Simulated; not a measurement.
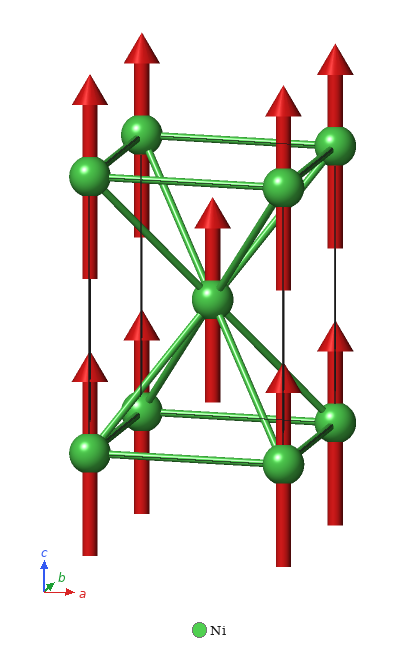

Drawn in the ball-and-stick manner and seen slightly off an axis. Lines trace the edges of the simulation cell. Arrows are the site magnetic moments above 0.25 μB; longer means larger, and red and blue are up and down (without spin-orbit coupling the axis itself is arbitrary).

This is the state reached for Ni. All computed values are from DFT, wPBEh (HSE06 as its authors compose it), plane waves (420 eV) with PAW, scalar-relativistic. Settings: k-points on a 7×7×5 grid, Fermi-Dirac smearing of 0.1 eV, collinear spins.

Characterise the magnetic order.

Answer. Ferromagnetic (within this cell). Site moments: 2 Ni +1.0 μB. The net spin moment of the whole cell is 1.8 μB.

Its origin is a structure as deposited in the Crystallography Open Database. Earlier steps of the study may have refined or changed the cell and positions. It went into a calculation with the program.

The run behind this (2 atoms in its input) needed 12 s of wall time on 4 threads (processor not recorded). The program was a development build.
